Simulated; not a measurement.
# ε₂ of KCl by r²SCAN, LDA and PBE

Sylvite (KCl), cubic, space group Fm3̄m (No. 225), with a = 6.293 Å. The same cell was run with r²SCAN, LDA and PBE on 10 × 10 × 10 k-points with the bands interpolated in between, from independent transitions between the bands. The plot shows ε₂.

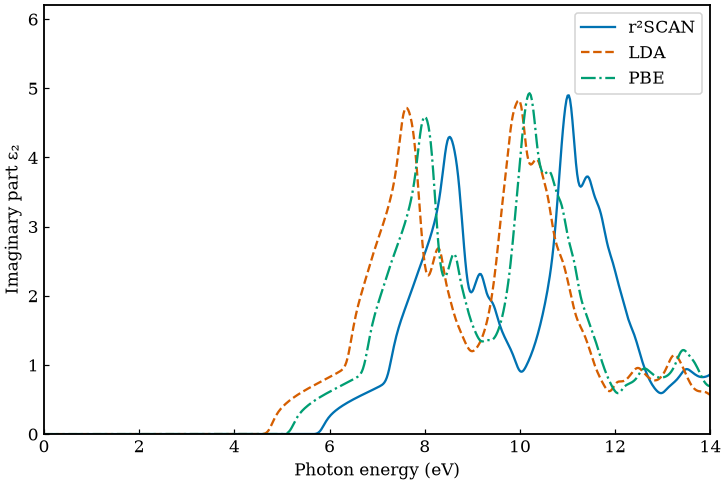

| functional | smallest vertical gap (eV) | ε∞ |
| --- | --- | --- |
| r²SCAN | 5.83 | 2.43 |
| LDA | 4.74 | 2.68 |
| PBE | 5.19 | 2.57 |

r²SCAN opens the widest vertical gap, 5.83 eV, 1.09 eV more than LDA, and has the lowest ε∞. The attraction between electron and hole is left out; with a gap this wide it binds excitons that shape the first part of a measured spectrum. Local fields are left out. All of these functionals as a rule give too small a gap.

Values given without a source come from calculations.

Measured cost of the runs behind these results (SCF, optical response and bands, KCl, 2 atoms, k-mesh 6×6×6, dense mesh 10×10×10), all on 4 threads of Arm Neoverse V2, shared host:

| level | cutoff | wall time |
| --- | --- | --- |
| LDA | 420 eV | 4.3 s |
| r2SCAN | 500 eV | 11 s |
| PBE | 420 eV | 4.2 s |
